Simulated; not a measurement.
# Y_i (4-fold void) (+2) in a 64-atom cell of YF3 (Pnma), part 2 of 2

Aim: the structure, spin and electronic states of Y_i (4-fold void) in YF3 (Pnma) with charge +2. The model is a cell of 64 host atoms with 1 Y put in.

Plane-wave PAW DFT, PBEsol; relaxation and single points of a defect supercell at fixed charge in a uniform background.

So far: Starting point; Relaxing the atoms, PBEsol.

### 2. Relaxing the atoms, PBEsol (continued)

Level of this step: plane-wave PAW DFT, PBEsol; relaxation of all atoms of a defect supercell at fixed charge in a uniform background.

The steps of the relaxation:

| step | energy less that of the first step (eV) | largest force component (eV/Å) |
| --- | --- | --- |
| 1 | 0.0000 | 11.3080 |
| 2 | -6.9295 | 6.0798 |
| 3 | -10.3533 | 1.7862 |
| 4 | -11.7532 | 0.4267 |
| 5 | -11.9124 | 0.3831 |
| 6 | -11.9567 | 0.0968 |
| 7 | -11.9627 | 0.0350 |
| 8 | -11.9637 | 0.0093 |

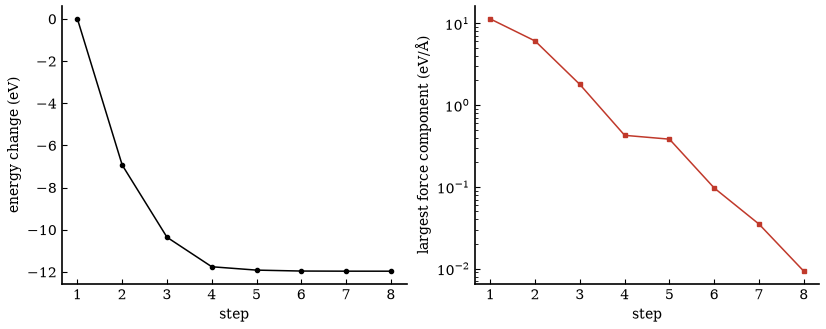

Energy and largest force along the relaxation.

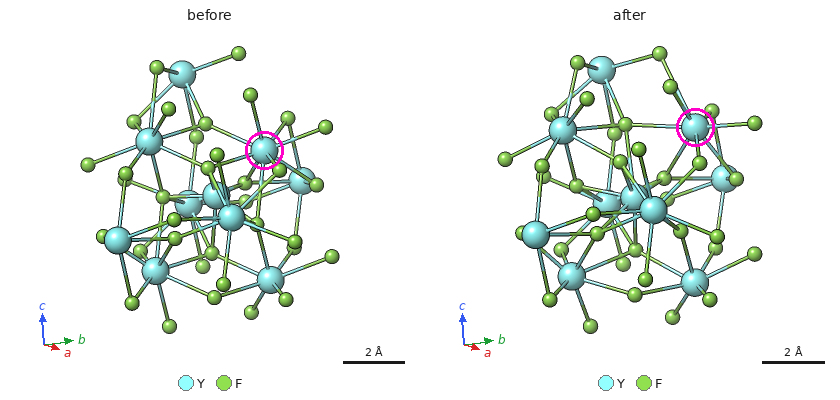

Before and after: the atoms that start within 5 Å of the centre. Y4, which moves most, is ringed if it is among them.

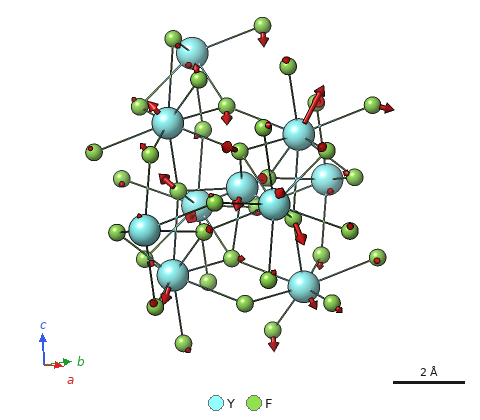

Displacements in the relaxation from the typed sites near the centre, exaggerated, the mean shift taken out; the longest in the cell stands for 0.67 Å.

The atoms that moved most (Å, from the sites as typed, ahead of the random displacement, the mean shift of all atoms taken out):

| atom | dx | dy | dz | length |
| --- | --- | --- | --- | --- |
| Y4 | -0.336 | 0.233 | 0.533 | 0.672 |
| F54 | 0.253 | 0.186 | -0.293 | 0.429 |
| F26 | 0.343 | -0.137 | 0.113 | 0.386 |
| F19 | -0.161 | -0.266 | 0.185 | 0.362 |
| Y37 | 0.143 | -0.063 | -0.251 | 0.296 |
| Y33 | -0.172 | -0.132 | -0.173 | 0.277 |
| F17 | -0.269 | -0.027 | -0.004 | 0.270 |
| Y5 | 0.068 | -0.158 | 0.201 | 0.265 |

The largest force component ends at 0.0093 eV/Å, within the tolerance of 0.02 eV/Å. The energy fell by 11.96 eV, counted from the randomly displaced start.

Neighbours of Y65 at the end:

| atom | distance (Å) |
| --- | --- |
| F54 | 2.100 |
| F19 | 2.111 |
| F26 | 2.134 |
| F13 | 2.168 |
| F47 | 2.219 |
| F60 | 2.333 |
| F15 | 2.438 |
| Y4 | 3.023 |

### 3. Single point

Defect states can disperse in a cell of this size, so the energy is taken again at a 2×2×2 shifted mesh, on the relaxed structure. This run also reports how far each state near the gap is spread, and the spin density at the nuclei.

The sampling is now a 2×2×2 shifted mesh.

Contents of qp2_M1.point/input.yaml:

```yaml
crystal:
  checkpoint: "../qp2_M1.relax.run"
  host: checkpoint
total_charge: 2
basis:
  ecutwfc: 420
  xc_grid: 2
hamiltonian:
  xc: pbesol
kpoints:
  mp_grid: { grid: [2, 2, 2], shift: [0.5, 0.5, 0.5] }
magnetization:
  spin_polarized: true
  initial_magnetization: 1
  spin_locking: { lock_magnetization: hard }
scf:
  occupations: { method: fermi_dirac, width: 0.01 }
  max_iter: 60
output:
  forces: true
  eigenvalues: true
  charged_corrections:
    epsilon: [2.82, 2.74, 2.68]
    static_epsilon: [10.04, 9.91, 15.72]
    defect_position: [0.484622, 0.533681, 0.052539]
  eigenstates: { localisation: true }
  populations: true
  efg: {}
checkpoint:
  read: "../qp2_M1.relax.run"
  write: "../qp2_M1.point.run"
  compress: false
  write_wavefunctions: false
  write_every: 100000
```

Started as:

```console
$ dft run input.yaml --threads 4 --pin off --max-ram 7536MiB --backend cpu --events-out ev --progress --plain --runs-dir out
```

Numbers of over 12 decimals in the logs are rounded to 6 here.

Log:

```text
[...]
crystal.checkpoint: the structure is that of <dir>, a `relax` run, at its step 8: its result, under pbesol at a charge of 2 e; 65 atoms read, 0 with a starting moment; crystal.structure_sha256 for this input is
Y: output.efg is read without spin–orbit coupling, which moves field gradients at and beside such atoms by some per cent and up to a factor of two; PAW files take it under magnetization.noncollinear and magnetization.spin_orbit
[...]
Crystal: 65 atoms, lattice volume = 756.720 Å³
Basis set: ecut = 420 eV, 14795 PW (Γ), exchange–correlation on 128×128×120 points (8 copies of the dense FFT grid, shifted against one another)
Bands: 326, of which v1, the nominal top of the filled ones, is band 261 counted from 1 (260 counted from 0)
Symmetry: 1 space group operations
[...]
k-points: 4 of 8 (time reversal used)
[...]
Stability of the state it starts from, as read at its close in the collinear treatment: not read negative (Ritz values of 1 − χ₀K, real part plus size of imaginary part, from 1.1 to 1.6, by its mixing steps under no symmetry); [...]
Starting moments: Σ|m| = 1 μB on 65 of 65 sites; this step starts from the density that it was given
[...]
iter 1 solved again at ethr=4.99e-8 eV; its pass at ethr=3.10e-3 eV (dr2=2.60e-4 eV) is discarded
[...]
SCF iter   5: F=-103088.144100 eV  HF=-103088.144100 eV  |F-HF|=7.86e-10  |Δ(HF+E_count)|=   1.12e-8  Δρ=6.43e-7 (↑6.43e-7 ↓5.74e-7)  dr2=8.96e-9  dr2_m=2.66e-10  M=1.000 μB ∫|m|=1.031 μB  ethr=8.72e-12  ⟨swp⟩=3.0  Hψ=5483  notcnv=0
SCF 1 converged in 5 iterations: F = -103088.144100 eV  dr2 = 8.96e-9
[...]
SCF converged after 5 iterations
Magnetization: 1.0000 μB (261.0000 up, 260.0000 down)
Absolute magnetization: 1.0349 μB (∫|ρ↑−ρ↓|, with the PAW one-centre terms)
[...]
Per-site moments (μB) at R_I (Å): [(0.000539134, 0.921105), (0.000418269, 0.916801), (6.809143107258431e-5, 0.918926), [... 62 left out ...]
Free energy (F): -103088.144100 eV
[...]
Internal energy: -103088.144100 eV  (E = F + TS)
E sigma→0 (E₀):  -103088.144100 eV
Fermi energy:    12.205527 (↑ 12.336984, ↓ 9.443373) eV
[...]
--- Forces (eV/Å), atoms counted from 1 ---
  atom   1  Y      0.00414397     0.00114659    -0.00562907
  atom   2  Y      0.00009743    -0.00130017     0.00169910
  [... 1 atom left out ...]
  atom   4  Y     -0.00393034    -0.00194418    -0.00040192
  [... 8 atoms left out ...]
  atom  13  F      0.00742601     0.00374269     0.00158676
  [... 1 atom left out ...]
  atom  15  F     -0.00124027     0.00103619     0.00210315
  [... 3 atoms left out ...]
  atom  19  F      0.00187597     0.00485699    -0.00648619
  [... 6 atoms left out ...]
  atom  26  F      0.00105066    -0.00219309    -0.00983280
  [... 6 atoms left out ...]
  atom  33  Y     -0.00373107    -0.00220012    -0.00076225
  [... 13 atoms left out ...]
  atom  47  F      0.00652474    -0.00490153    -0.00208828
  [... 6 atoms left out ...]
  atom  54  F      0.00630579    -0.00276717    -0.00111137
  [... 5 atoms left out ...]
  atom  60  F     -0.00782653    -0.00614985    -0.00288223
  [... 4 atoms left out ...]
  atom  65  Y     -0.00278005     0.00423949     0.01341230
  max |Σ_I F_I| component: 9.40e-6 eV/Å
--- PAW observables at the nuclei: V_zz in 10²¹ V/m², potentials from the cell's mean, atoms counted from 1 ---
  [... 6 lines on atoms farther from the defect left out ...]
  atom   4  Y  V_zz =    +8.123082   η = 0.6335   by run symmetry: allowed
            electrostatic potential = -5715.488910 V   contact ρ = 443145.487898 e/Å³   contact ρ_s (e/Å³): all electrons +3.642353, valence +3.653214
  [... 16 lines on atoms farther from the defect left out ...]
  atom  13  F  V_zz =    -4.787770   η = 0.8473   by run symmetry: allowed
[...]
atom  15  F  V_zz =    -5.009154   η = 0.3871   by run symmetry: allowed
[...]
atom  19  F  V_zz =    +5.746331   η = 0.2673   by run symmetry: allowed
[...]
atom  26  F  V_zz =    +5.706839   η = 0.5363   by run symmetry: allowed
[...]
atom  33  Y  V_zz =    -4.967028   η = 0.9989   by run symmetry: allowed
[...]
atom  47  F  V_zz =    +3.398500   η = 0.1812   by run symmetry: allowed
[...]
atom  54  F  V_zz =    +6.160472   η = 0.3885   by run symmetry: allowed
[...]
atom  60  F  V_zz =    -5.763941   η = 0.1514   by run symmetry: allowed
[...]
atom  65  Y  V_zz =    +9.541777   η = 0.2915   by run symmetry: allowed
[...]
F Makov-Payne    = n/a  (the rows are of the electrons' constant alone; dft place-levels tells what screens the charge)
[...]
--- Band table (eV; the first three rows and the last of 8) ---
[...]
[... further k-points left out ...]
--- Löwdin populations: 65 sites ---
  site symbol       q [e]    m [muB]
     0      Y      9.5898     0.0022
     1      Y      9.6215     0.0012
  [... 1 atom left out ...]
     3      Y      9.7665     0.3152
  [... 8 atoms left out ...]
    12      F      7.3788     0.0043
  [... 1 atom left out ...]
    14      F      7.4153     0.0016
  [... 3 atoms left out ...]
    18      F      7.3885     0.0155
  [... 6 atoms left out ...]
    25      F      7.3784     0.0053
  [... 6 atoms left out ...]
    32      Y      9.6426     0.0018
  [... 13 atoms left out ...]
    46      F      7.3965     0.0104
  [... 6 atoms left out ...]
    53      F      7.3641     0.0023
  [... 5 atoms left out ...]
    59      F      7.4128     0.0084
  [... 4 atoms left out ...]
    64      Y     10.0948     0.4953
  spilling = 0.002647 (of n_electrons = 521.000000)
```

Run time: 4.4 min. Hardware: 4 threads of Arm Neoverse N1, shared host; peak memory 4.8 GiB; 16 min of CPU time.

Under PBEsol at a 2×2×2 shifted mesh the largest force component on this structure is 0.01 eV/Å.

From eigenstates.tsv, first k-point; energies on the run's zero. The participation number counts the atoms that a state is spread over, of 65; bands count from 0.

| spin | band | energy (eV) | occupation | participation | largest share on | share |
| --- | --- | --- | --- | --- | --- | --- |
| down | 254 | 5.971 | 1.00 | 18.5 | F25 | 0.14 |
| down | 255 | 5.999 | 1.00 | 24.6 | F18 | 0.09 |
| down | 256 | 6.004 | 1.00 | 17.2 | F61 | 0.14 |
| down | 257 | 6.070 | 1.00 | 20.9 | F59 | 0.08 |
| down | 258 | 6.111 | 1.00 | 14.4 | F20 | 0.14 |
| down | 259 | 6.121 | 1.00 | 14.8 | F52 | 0.13 |
| down | 260 | 12.763 | 0.00 | 6.4 | Y65 | 0.29 |
| down | 261 | 13.126 | 0.00 | 6.7 | Y65 | 0.34 |
| down | 262 | 13.767 | 0.00 | 7.1 | Y37 | 0.32 |
| down | 263 | 13.894 | 0.00 | 19.9 | Y65 | 0.11 |
| down | 264 | 14.063 | 0.00 | 22.9 | Y37 | 0.14 |
| up | 255 | 5.998 | 1.00 | 24.9 | F18 | 0.09 |
| up | 256 | 6.002 | 1.00 | 17.3 | F61 | 0.14 |
| up | 257 | 6.069 | 1.00 | 20.7 | F59 | 0.09 |
| up | 258 | 6.109 | 1.00 | 14.2 | F20 | 0.15 |
| up | 259 | 6.119 | 1.00 | 14.1 | F52 | 0.13 |
| up | 260 | 11.648 | 1.00 | 5.1 | Y65 | 0.34 |
| up | 261 | 13.023 | 0.00 | 6.6 | Y65 | 0.35 |
| up | 262 | 13.310 | 0.00 | 5.5 | Y37 | 0.39 |
| up | 263 | 13.760 | 0.00 | 15.5 | Y4 | 0.15 |
| up | 264 | 13.993 | 0.00 | 10.6 | Y4 | 0.27 |
| up | 265 | 14.044 | 0.00 | 13.8 | Y37 | 0.23 |

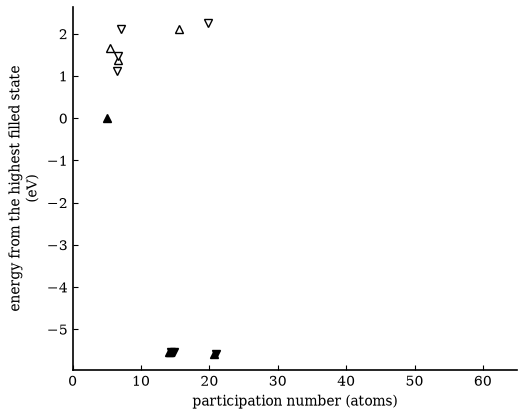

States next to the filling edge at the first k-point: energy against spread. Filled marks are occupied, open marks empty; triangles up and down are the spins.

Under PBEsol at the first k-point of a 2×2×2 shifted mesh, the highest filled state is spin up, spread over 5 of 65 atoms, and the lowest empty one, 1.11 eV above it, is spin down, spread over 6 of 65 atoms.

Valence electrons by atom (Löwdin), nearest atoms first, with the excess over far atoms of the same element, which can also hold differences between inequivalent host sites (the log counts sites from 0):

| atom | distance from the centre (Å) | electrons | excess |
| --- | --- | --- | --- |
| Y65 | 0.25 | 10.095 | 0.490 |
| F13 | 1.98 | 7.379 | -0.030 |
| F19 | 2.12 | 7.388 | -0.021 |
| F26 | 2.15 | 7.378 | -0.031 |
| F54 | 2.21 | 7.364 | -0.045 |
| F15 | 2.23 | 7.415 | 0.006 |
| F47 | 2.31 | 7.396 | -0.013 |
| F60 | 2.56 | 7.413 | 0.004 |

The largest moments in the atoms' spheres: Y65 0.14, Y4 0.10, Y37 0.03, F19 0.01, F47 0.01, F60 0.01 μB.

Isotropic hyperfine couplings from the contact spin densities (Fermi contact term with core polarisation, no dipolar part), the largest:

| atom | isotope | distance from the centre (Å) | contact spin density (e/Å³) | A (MHz) |
| --- | --- | --- | --- | --- |
| Y65 | 89Y | 0.25 | 3.99 | -130.1 |
| Y4 | 89Y | 2.82 | 3.64 | -118.7 |
| F62 | 19F | 5.35 | 0.188 | 117.2 |
| F60 | 19F | 2.56 | 0.171 | 106.5 |
| F47 | 19F | 2.31 | 0.155 | 96.7 |
| F19 | 19F | 2.12 | 0.0973 | 60.7 |
| F10 | 19F | 3.24 | 0.0816 | 50.9 |
| F15 | 19F | 2.23 | 0.0533 | 33.2 |
| F13 | 19F | 1.98 | 0.0393 | 24.5 |
| Y37 | 89Y | 3.49 | 0.631 | -20.6 |

### 4. A variation

The first relaxation is repeated from another random start, with a change in its input.

Contents of qp2_M1.try0/input.yaml:

```yaml
crystal:
  lattice:
    - [6.33103595, 6.83936158, 0.0]
    - [-6.33103595, 6.83936158, 0.0]
    - [0.0, 0.0, 4.36903083]
  atoms:
    - { symbol: "Y", position: [0.19045052, 0.55954948, 0.93865484] }
    - { symbol: "Y", position: [0.69045052, 0.05954948, 0.93865484] }
    - { symbol: "Y", position: [0.05954948, 0.19045052, 0.43865484] }
    - { symbol: "Y", position: [0.55954948, 0.69045052, 0.43865484] }
    - { symbol: "Y", position: [0.44045052, 0.30954948, 0.56134516] }
    - { symbol: "Y", position: [0.94045052, 0.80954948, 0.56134516] }
    - { symbol: "Y", position: [0.30954948, 0.94045052, 0.06134516] }
    - { symbol: "Y", position: [0.80954948, 0.44045052, 0.06134516] }
    - { symbol: F, position: [0.30095837, 0.13589913, 0.3780092] }
    - { symbol: F, position: [0.80095837, 0.63589913, 0.3780092] }
    - { symbol: F, position: [0.44904163, 0.11410087, 0.8780092] }
    - { symbol: F, position: [0.94904163, 0.61410087, 0.8780092] }
    - { symbol: F, position: [0.36410087, 0.69904163, 0.1219908] }
    - { symbol: F, position: [0.86410087, 0.19904163, 0.1219908] }
    - { symbol: F, position: [0.38589913, 0.55095837, 0.6219908] }
    - { symbol: F, position: [0.88589913, 0.05095837, 0.6219908] }
    - { symbol: F, position: [0.38655222, 0.86344778, 0.58945129] }
    - { symbol: F, position: [0.88655222, 0.36344778, 0.58945129] }
    - { symbol: F, position: [0.36344778, 0.38655222, 0.08945129] }
    - { symbol: F, position: [0.86344778, 0.88655222, 0.08945129] }
    - { symbol: F, position: [0.13655222, 0.11344778, 0.91054871] }
    - { symbol: F, position: [0.63655222, 0.61344778, 0.91054871] }
    - { symbol: F, position: [0.11344778, 0.63655222, 0.41054871] }
    - { symbol: F, position: [0.61344778, 0.13655222, 0.41054871] }
    - { symbol: F, position: [0.11410087, 0.94904163, 0.3780092] }
    - { symbol: F, position: [0.61410087, 0.44904163, 0.3780092] }
    - { symbol: F, position: [0.13589913, 0.80095837, 0.8780092] }
    - { symbol: F, position: [0.63589913, 0.30095837, 0.8780092] }
    - { symbol: F, position: [0.05095837, 0.38589913, 0.1219908] }
    - { symbol: F, position: [0.55095837, 0.88589913, 0.1219908] }
    - { symbol: F, position: [0.19904163, 0.36410087, 0.6219908] }
    - { symbol: F, position: [0.69904163, 0.86410087, 0.6219908] }
  supercell: [1, 1, 2]
  defects:
    - { interstitial: { symbol: "Y", position: [0.484622, 0.533681, 0.052539] } }
total_charge: 2
basis:
  ecutwfc: 420
  xc_grid: 2
hamiltonian:
  xc: pbesol
kpoints:
  mp_grid: { grid: [1, 1, 1], shift: [0.25, 0.25, 0.25] }
magnetization:
  spin_polarized: true
  initial_magnetization: 1
  spin_locking: { lock_magnetization: hard }
scf:
  occupations: { method: cold, width: 0.2 }
  max_iter: 60
output:
  forces: true
  charged_corrections:
    epsilon: [2.82, 2.74, 2.68]
    static_epsilon: [10.04, 9.91, 15.72]
    defect_position: [0.484622, 0.533681, 0.052539]
relax:
  f_tol: 0.02
  max_steps: 40
  random_displacement: { amplitude: 0.05, seed: 9206 }
```

Log:

```text
[...]
Crystal: 65 atoms, lattice volume = 756.720 Å³
Basis set: ecut = 420 eV, 14795 PW (Γ), exchange–correlation on 128×128×120 points (8 copies of the dense FFT grid, shifted against one another)
Bands: 326, of which v1, the nominal top of the filled ones, is band 261 counted from 1 (260 counted from 0)
Symmetry: 1 space group operations
k-points: 1
[...]
Starting moments: Σ|m| = 1 μB on 65 of 65 sites
[...]
SCF iter   1: F=—  HF=-103116.042443 eV  |F-HF|=—  |Δ(HF+E_count)|=         —  Δρ=7.12e-2 (↑6.89e-2 ↓7.12e-2)  dr2=2.81e2  dr2_m=1.07e-1  M=1.000 μB ∫|m|=1.067 μB  β_m=0.30  ethr=3.10e-3  ⟨swp⟩=5.0  Hψ=2454  notcnv=0  defer=26
[...]
spin=Collinear: Kerker preconditioning applied to the charge; magnetization (m = ρ↑ − ρ↓) channel mixes plain (no charge-response kernel on spin).
SCF iter   2: F=—  HF=-103090.502271 eV  |F-HF|=—  |Δ(HF+E_count)|=    2.55e1  S|Δr|=   8.86e-5  Δρ=3.06e-2 (↑3.06e-2 ↓2.88e-2)  dr2=4.35e1  dr2_m=1.67e-1  M=1.000 μB ∫|m|=1.088 μB  β_m=0.36  ethr=3.10e-3  ⟨swp⟩=3.0  Hψ=1258  notcnv=0  defer=113
[...]
SCF iter  13: F=-103076.840789 eV  HF=-103076.840790 eV  |F-HF|=1.15e-7  |Δ(HF+E_count)|=   6.35e-6  S|Δr|=    0.00e0  Δρ=6.05e-6 (↑6.05e-6 ↓6.04e-6)  dr2=7.42e-7  dr2_m=5.51e-9  M=1.000 μB ∫|m|=1.021 μB  ethr=9.40e-10  ⟨swp⟩=3.0  Hψ=1703  notcnv=0
SCF 1 converged in 13 iterations: F = -103076.840789 eV  dr2 = 7.42e-7
[...]
[... 3 atoms left out ...]
  atom  19  F      0.00302964     0.00335871    -0.00181926
  [... 6 atoms left out ...]
  atom  26  F     -0.00067187    -0.00253676    -0.00206351
  [... 6 atoms left out ...]
  atom  33  Y     -0.00636937    -0.00341332     0.00115199
  [... 13 atoms left out ...]
  atom  47  F      0.00279308     0.00218540    -0.00079818
  [... 6 atoms left out ...]
  atom  54  F     -0.00429961    -0.00233959    -0.00524757
  [... 5 atoms left out ...]
  atom  60  F     -0.00412292    -0.00449777    -0.00093204
  [... 4 atoms left out ...]
  atom  65  Y      0.00350536    -0.00471140     0.00270375
  max |Σ_I F_I| component: 2.21e-5 eV/Å
[...]
--- Band table (eV) ---
[...]
--- Relaxed structure (9 steps of the walk, 9 accepted, 0 SCFs on fresh bases) ---
  F+E_penalty+E_count = -103088.14214126 eV   max|allowed force component| = 8.722e-3 eV/Å
  beside F it holds: electron-count term
  atoms:
    - { symbol: Y, position: [0.184322, 0.560146, 0.459640] }
    - { symbol: Y, position: [0.702268, 0.063331, 0.472941] }
    [... 1 atom left out ...]
    - { symbol: Y, position: [0.549779, 0.733930, 0.279983] }
[...]
- { symbol: F, position: [0.342455, 0.702490, 0.057696] }
    [... 1 atom left out ...]
    - { symbol: F, position: [0.399070, 0.542021, 0.289894] }
[...]
- { symbol: F, position: [0.331360, 0.379793, 0.065224] }
[...]
- { symbol: F, position: [0.631220, 0.411614, 0.201340] }
[...]
- { symbol: Y, position: [0.167269, 0.563327, 0.949102] }
    [... 13 atoms left out ...]
    - { symbol: F, position: [0.387495, 0.562330, 0.809319] }
    [... 6 atoms left out ...]
    - { symbol: F, position: [0.670314, 0.606720, 0.921277] }
    [... 5 atoms left out ...]
    - { symbol: F, position: [0.629277, 0.313109, 0.940462] }
    [... 4 atoms left out ...]
    - { symbol: Y, position: [0.497379, 0.518410, 0.031657] }
[key lines of the parts left out:]
SCF converged after 7 iterations
Magnetization: 1.0000 μB (261.0000 up, 260.0000 down)
Free energy (F): -103088.142141 eV
Fermi energy:    12.323107 (↑ 12.452224, ↓ 9.562776) eV
```

Wall time 7.5 min (4 threads); peak memory 2.7 GiB.

What was changed: wide smearing. The energy moves by 0.1 meV alone, so this change doesn't matter here.

### 5. What came out

* charge: +2
* total moment: 1.00 μB, locked in the input
* energy gained in the first finished relaxation of this state as set up: 11.96 eV, from the start as set up
* largest displacement from the places given at the start: 0.67 Å
* neighbours of Y65: F 2.10, F 2.11, F 2.13, F 2.17, F 2.22, F 2.33 Å
* highest filled state at the first k-point: spin up, spread over 5 of 65 atoms
* lowest empty state at the first k-point: 1.11 eV above it, spin down, spread over 6 of 65 atoms
* largest contact hyperfine coupling: -130 MHz (89Y, Y65)

What this shows: At charge +2 the cell relaxes by 11.96 eV from its start (a figure that depends in part on that start) in its first finished relaxation; after the last one (PBEsol) atoms stand up to 0.67 Å from the places given at the start; at the first k-point the highest filled state is spread over 5 of 65 atoms and the lowest empty one lies 1.11 eV above it. The energy fell by 11.964 eV from the randomly displaced start; against the sites as typed, Y4 ends farthest off, by 0.67 Å, once the mean shift is taken out. What this leaves open: the images are only 8.7 Å apart; PBEsol makes the gap too small and tends to spread out bound carriers.

[Logs are printed without paths, hosts, clocks, repeated set-up lines and the standing remarks that a program may print on its own settings, such as how far it seeks lower states.]

[Hosts, paths, dates, database ids (printed as entryN), source tags and the programs' standing remarks are cut or masked in the printed files.]

[A defect's name tells the site on which it was built; relaxed atoms can leave that site.]

[For some hosts the program warned that the k-mesh of the response run may be too coarse for force constants and the static dielectric constant; such warnings are not shown here.]
